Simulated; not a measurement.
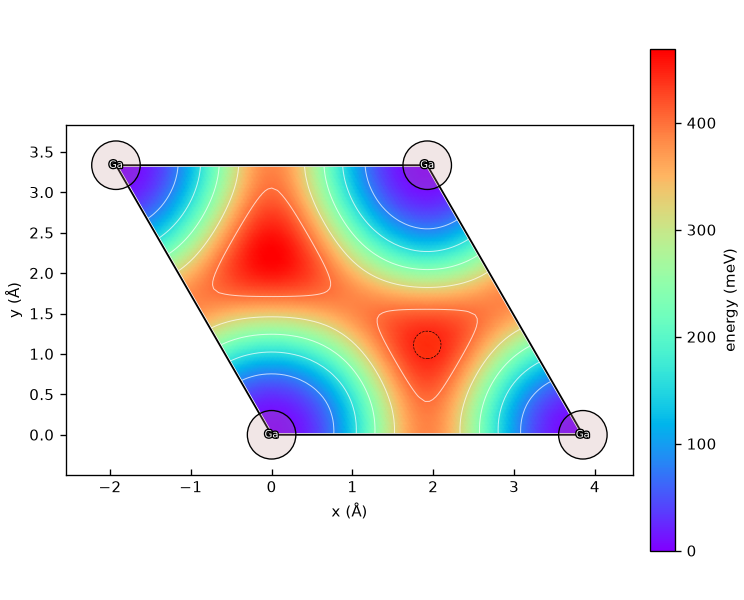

Au on a GaP(111) slab cut from the F-43m phase, its upper half relaxed before the scan (4 atoms of substrate and one adsorbate in a 1 × 1 cell). Au is moved over the surface cell at a fixed height above a rigid substrate; the origin of the map has the adsorbate above Ga4; the height is held at 2.50 Å. Places are given modulo a cell vector. The map is drawn in real space over the plane of the surface. The grid has 6 × 6 points; 10 points were computed and 26 follow by symmetry. All energies are given in meV relative to the lowest grid point. With one adsorbate in each 1 × 1 cell, its nearest image is 3.9 Å away, so neighbouring adsorbates interact. At a fixed height the lowest place need not be the adsorption site. Level of theory: DFT PBE+D3(BJ), scalar-relativistic, plane waves, PAW. Settings: cutoff 420 eV, k-mesh 9×9×1, gaussian smearing 0.05 eV, spin-polarised.

In the figure: a smooth colour map with a few white contour lines, labelled circles for the atoms of the top layer and small ones for the second layer, the outline of one cell of the plane. Between grid points the surface is interpolated.

The lowest grid point is at the top site over a surface Ga atom, (0/6, 0/6) of the cell vectors. It is the only kind of minimum in the scanned range. The highest grid point, a threefold hollow, (2/6, 4/6) of the cell vectors, lies 469 meV above the lowest. On the interpolated surface the easiest way out of the lowest well to its copy in the next cell or period passes a barrier of about 390 meV. At the lowest point the adsorbate has 1 Ga at 2.50 Å as nearest neighbours, at the highest 3 Ga at 3.35 Å.

The scan is repeated with another setting: the height is held at 3.30 Å; all else is set up alike.

What does this change do to the map?

Answer. The lowest place stays at the top site over a surface Ga atom, (0/6, 0/6) of the cell vectors. The highest place moves from a threefold hollow, (2/6, 4/6) of the cell vectors to a threefold hollow over a second-layer P atom, (4/6, 2/6) of the cell vectors. The span from the lowest to the highest grid point shrinks from 469 to 206 meV. The easiest pass out of the lowest well goes from about 390 to about 180 meV on the interpolated surfaces. In the new map: at the lowest point the adsorbate has 1 Ga at 3.30 Å as nearest neighbours, at the highest 1 P at 3.88 Å and 3 Ga at 3.98 Å.

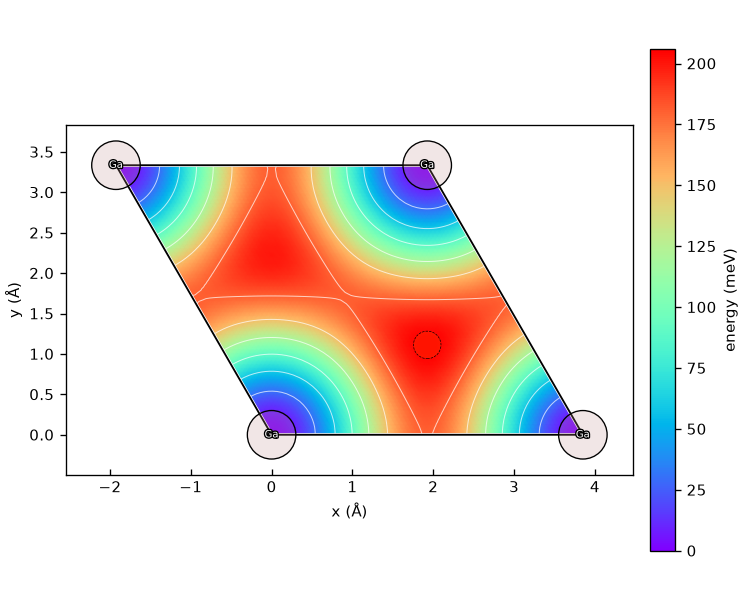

The map after the change, on a colour scale of its own. The picture shows a smooth colour map with a few white contour lines, labelled circles for the atoms of the top layer and small ones for the second layer, the outline of one cell of the plane. Between grid points the surface is interpolated.

PAW datasets: the set soft_1.

Timing: two timed runs behind this (inputs of 5 atoms) needed 18 min of wall time each, on one thread of Arm Neoverse V2. Launch command: `dft run input.yaml --threads 1 --pin off --max-ram 3072MiB --backend cpu --events-out ev --progress --plain --runs-dir out`. The hosts were shared, so the times are rough. The program was a development build.
